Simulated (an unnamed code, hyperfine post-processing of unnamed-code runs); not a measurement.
# 7Li NMR of paramagnetic LiMnPO4, part 2 of 2

How far does Mn shift the 7Li, 31P and 17O resonances of LiMnPO4 at 298 K?

DFT, PBEsol+U, plane-wave PAW, default files, collinear spin, scalar-relativistic.

So far: The structure; The ferromagnetic state.

## Step 3: Spin flips

Above the ordering point the moments are not free: their couplings set the Weiss constant, which scales every shift. Reversing one ion measures these couplings, and shows at once how much of each shift that ion sends.

input.yaml reads:

```yaml
crystal:
  lattice:
    - [7.2678936667, 0.0, 0.0]
    - [0.0, 7.2678936667, 0.0]
    - [0.0, 0.0, 7.2678936667]
  atoms:
    - { symbol: Mn, position: [0.7444670863, 0.2444670863, 0.2555329137], spin: -4.1 }
    - { symbol: Mn, position: [0.7555329137, 0.7555329137, 0.7555329137], spin: 4.1 }
    - { symbol: Mn, position: [0.2444670863, 0.2555329137, 0.7444670863], spin: 4.1 }
    - { symbol: Mn, position: [0.2555329137, 0.7444670863, 0.2444670863], spin: 4.1 }
    - { symbol: P, position: [0.5306389214, 0.4693610786, 0.9693610786] }
    - { symbol: P, position: [0.4693610786, 0.9693610786, 0.5306389214] }
    - { symbol: P, position: [0.9693610786, 0.5306389214, 0.4693610786] }
    - { symbol: P, position: [0.0306389214, 0.0306389214, 0.0306389214] }
    - { symbol: O, position: [0.0225858172, 0.1047263666, 0.8280503283] }
    - { symbol: O, position: [0.8493862994, 0.6506137006, 0.3493862994] }
    - { symbol: O, position: [0.8280503283, 0.0225858172, 0.1047263666] }
    - { symbol: O, position: [0.8952736334, 0.3280503283, 0.4774141828] }
    - { symbol: O, position: [0.6047263666, 0.6719496717, 0.9774141828] }
    - { symbol: O, position: [0.6719496717, 0.9774141828, 0.6047263666] }
    - { symbol: O, position: [0.6506137006, 0.3493862994, 0.8493862994] }
    - { symbol: O, position: [0.4774141828, 0.8952736334, 0.3280503283] }
    - { symbol: O, position: [0.5225858172, 0.3952736334, 0.1719496717] }
    - { symbol: O, position: [0.3493862994, 0.8493862994, 0.6506137006] }
    - { symbol: O, position: [0.3280503283, 0.4774141828, 0.8952736334] }
    - { symbol: O, position: [0.3952736334, 0.1719496717, 0.5225858172] }
    - { symbol: O, position: [0.1047263666, 0.8280503283, 0.0225858172] }
    - { symbol: O, position: [0.1719496717, 0.5225858172, 0.3952736334] }
    - { symbol: O, position: [0.1506137006, 0.1506137006, 0.1506137006] }
    - { symbol: O, position: [0.9774141828, 0.6047263666, 0.6719496717] }
    - { symbol: Li, position: [0.7976957027, 0.2023042973, 0.7023042973] }
    - { symbol: Li, position: [0.7023042973, 0.7976957027, 0.2023042973] }
    - { symbol: Li, position: [0.2976957027, 0.2976957027, 0.2976957027] }
    - { symbol: Li, position: [0.2023042973, 0.7023042973, 0.7976957027] }
magnetization:
  spin_polarized: true
kpoints:
  mp_grid: { grid: [3, 3, 3] }
scf:
  lower_state_search: "off"
  occupations: { method: fermi_dirac, width: 0.02 }
hamiltonian:
  xc: pbesol
  hubbard: [{ species: Mn, l: d, u_eff: 3.9 }]
output:
  efg:
    contact_densities: true
    quadrupole_moments_barn: { Mn: 0.33, O: -0.02558, Li: -0.0401 }
  forces: false
```

Started as:

```console
$ dft run input.yaml --threads 4 --pin off --max-ram 16384MiB --backend cpu --events-out ev --progress --plain --runs-dir out
```

Output:

```text
[a pick of lines, long numbers rounded; other set-up, energy and force rows are left out]
[...]
atom   1  Mn V_zz =   +13.338088   η = 0.0000   by run symmetry: allowed   C_q = +106.4295 MHz
[...]
atom   2  Mn V_zz =   +13.334226   η = 0.0005   by run symmetry: allowed   C_q = +106.3987 MHz
[...]
atom   3  Mn V_zz =   +13.334226   η = 0.0005   by run symmetry: allowed   C_q = +106.3987 MHz
[...]
atom   4  Mn V_zz =   +13.334226   η = 0.0005   by run symmetry: allowed   C_q = +106.3987 MHz
[...]
atom   5  P  V_zz =    -1.971721   η = 0.0022   by run symmetry: allowed
[...]
atom   6  P  V_zz =    -1.969371   η = 0.0000   by run symmetry: allowed
[...]
atom   7  P  V_zz =    -1.971721   η = 0.0022   by run symmetry: allowed
[...]
atom   8  P  V_zz =    -1.971721   η = 0.0022   by run symmetry: allowed
[...]
atom   9  O  V_zz =    +8.471563   η = 0.5445   by run symmetry: allowed   C_q = -5.2398 MHz
[...]
atom  14  O  V_zz =    +8.466839   η = 0.5452   by run symmetry: allowed   C_q = -5.2369 MHz
[...]
atom  15  O  V_zz =    +7.428850   η = 0.0013   by run symmetry: allowed   C_q = -4.5949 MHz
[...]
atom  16  O  V_zz =    +8.466839   η = 0.5452   by run symmetry: allowed   C_q = -5.2369 MHz
[...]
atom  21  O  V_zz =    +8.470690   η = 0.5446   by run symmetry: allowed   C_q = -5.2393 MHz
[...]
atom  22  O  V_zz =    +8.471563   η = 0.5445   by run symmetry: allowed   C_q = -5.2398 MHz
[...]
atom  23  O  V_zz =    +7.428850   η = 0.0013   by run symmetry: allowed   C_q = -4.5949 MHz
[...]
atom  24  O  V_zz =    +8.470690   η = 0.5446   by run symmetry: allowed   C_q = -5.2393 MHz
[...]
atom  25  Li V_zz =    -0.085780   η = 0.0015   by run symmetry: allowed   C_q = +0.0832 MHz
[...]
atom  26  Li V_zz =    -0.085780   η = 0.0015   by run symmetry: allowed   C_q = +0.0832 MHz
[...]
atom  27  Li V_zz =    -0.085780   η = 0.0015   by run symmetry: allowed   C_q = +0.0832 MHz
[...]
atom  28  Li V_zz =    -0.085796   η = 0.0000   by run symmetry: allowed   C_q = +0.0832 MHz
[...]
Occupation matrices written to <dir>
```

Elapsed: 36 s, on 4 threads of Arm Neoverse V1, shared host; peak memory 1.5 GiB; 2.2 min of CPU time.

The parallel state has -28233.9720 eV at zero smearing. Each flip reverses one ion with all its periodic images. It gives an energy and, by half the change of the contact field, the share of that set of ions in each shift at 298 K (ppm; atoms of one site can get unlike shares):

```
atom reversed  energy (eV)  change (meV)        Li           P                     O(1)       O(2)
          Mn1  -28233.9791          -7.1  8.7 / 14  -33 / 3720  430 / 476 / 1280 / 6160  132 / 787
```

In mean-field theory Θ = ΔE (S + 1) / (6 S k_B): Θ = -19 K. Couplings between an ion and its own images are missing, but in this cell they lie beyond the nearest magnetic neighbours. Θ = 0 is used for the shifts.

## Step 4: The ladder of functionals

Spin transfer to the ligands hangs on how far the functional delocalises the open shell, so other levels show how much the fields depend on it.

Contact fields (T) with all moments parallel; times on 4 threads of Arm Neoverse V1, shared host. Each level takes the cutoff that its files ask for.

```
              level  moment (μB)  time       Li     P  O(1)   O(2)
PBEsol +U Mn 3.9 eV        20.00  29 s  0.00771  2.11  1.59  0.474
  r2SCAN +U Mn 1 eV        20.00  62 s   6.6e-4  2.25  2.85  0.626
   LDA +U Mn 3.9 eV        20.00  23 s  0.00978  1.97  1.32  0.349
```

## Step 5: Shifts at temperature

The shift is δ = B · g μB (S + 1) / (3 k_B (T − Θ)) with g = 2; at 298 K and Θ = 0 K one tesla gives 5260 ppm. The anisotropy is a sum over point dipoles on the Mn ions, scaled alike; on atoms bound to Mn, spin in their own p shell adds an anisotropy that this leaves out.

```
site  nucleus  δ_iso (ppm)  with the calculated Θ  reduced anisotropy (ppm)  asymmetry
  Li      7Li           41                     38                      -413       0.00
   P      31P        11100                  10400                      -931       0.00
O(1)      17O         8340                   7840                      5910       0.10
O(2)      17O         2490                   2340                     -1160       0.00
```

The reduced anisotropy is δ_zz − δ_iso, with zz the principal value farthest from δ_iso. The Weiss constant adds its own doubt: exchange couplings from semilocal functionals with a U can miss even their sign, and a Θ lower by 100 K would lower every shift by 25 %.

31P MAS at 4.7 T (81.1 MHz), 62.5 kHz, 298 K; contact and dipolar shift alone, no orbital or quadrupolar part; lines under 1.5 % of the strongest are left out. NMR lines, with heights relative to the strongest:

```
position (ppm)     label  intensity
        9579.8      P -2        2.5
       10350.6      P -1        8.6
       11121.5  P centre        100
       11892.3      P +1         12
```

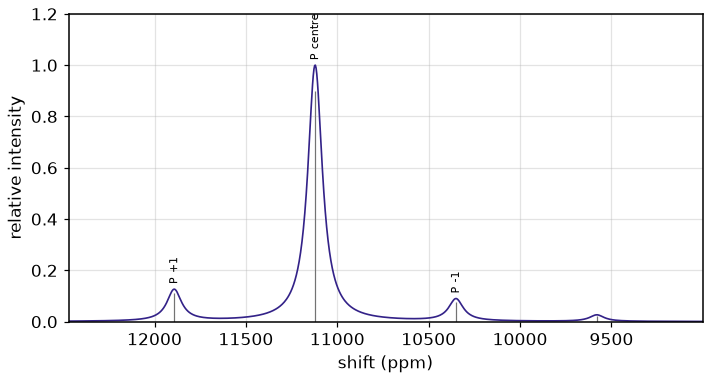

The NMR spectrum, broadened with Lorentzians of width 96 ppm; bars mark the lines.

## Step 6: Results

```json
{"spin of Mn": "2.50", "Weiss constant, mean field (rough, not used)": "-19 K", "7Li contact shift at 298 K, Θ = 0 K": "41 ppm", "31P contact shift at 298 K, Θ = 0 K": "11100 ppm", "17O contact shift at 298 K, Θ = 0 K": "8340, 2490 ppm"}
```

What this shows: At 298 K the Mn moments shift 7Li on Li by 41 ppm, 31P on P by 11100 ppm, 17O on O(1) by 8340 ppm and 17O on O(2) by 2490 ppm, scaled with a pure Curie law. No measured Weiss constant is at hand, and the one from single flips is too rough to scale with, so the shifts are given for a pure Curie law; each 30 K of Θ would move them by about 10 %. The calculated Θ of -19 K would multiply them by 0.94. Over the levels shown that keep the moment, the field at Li runs from 6.6e-4 T (r2SCAN +U Mn 1 eV) to 0.00978 T (LDA +U Mn 3.9 eV). 1 further run of this session (trial settings, or flips that did not finish) is not shown. All this holds only well above the ordering temperature and the strongest exchange, neither of which is computed. The orbital (chemical) shift and the pseudocontact shift from g anisotropy are not included. For anions bound to the magnetic ion the point-dipole anisotropy lacks the spin in their own p orbitals, and their lines are broad and relax fast. On O(2) total and valence fields differ by over a quarter of the total (by up to 0.40 times the total); that core part hangs on the functional and on the program's treatment of the cores, and where it exceeds the total neither size nor sign of the shift is settled. The dipole sum is for a spherical crystallite; bulk susceptibility, which broadens real lines, and quadrupolar couplings are left out.

[Logs are printed without paths, hosts, clocks, repeated set-up lines and the standing remarks that a program may print on its own settings, such as how far it seeks lower states.]

[Hosts, paths, dates, database ids (printed as entryN), source tags and the programs' standing remarks are cut or masked in the printed files.]
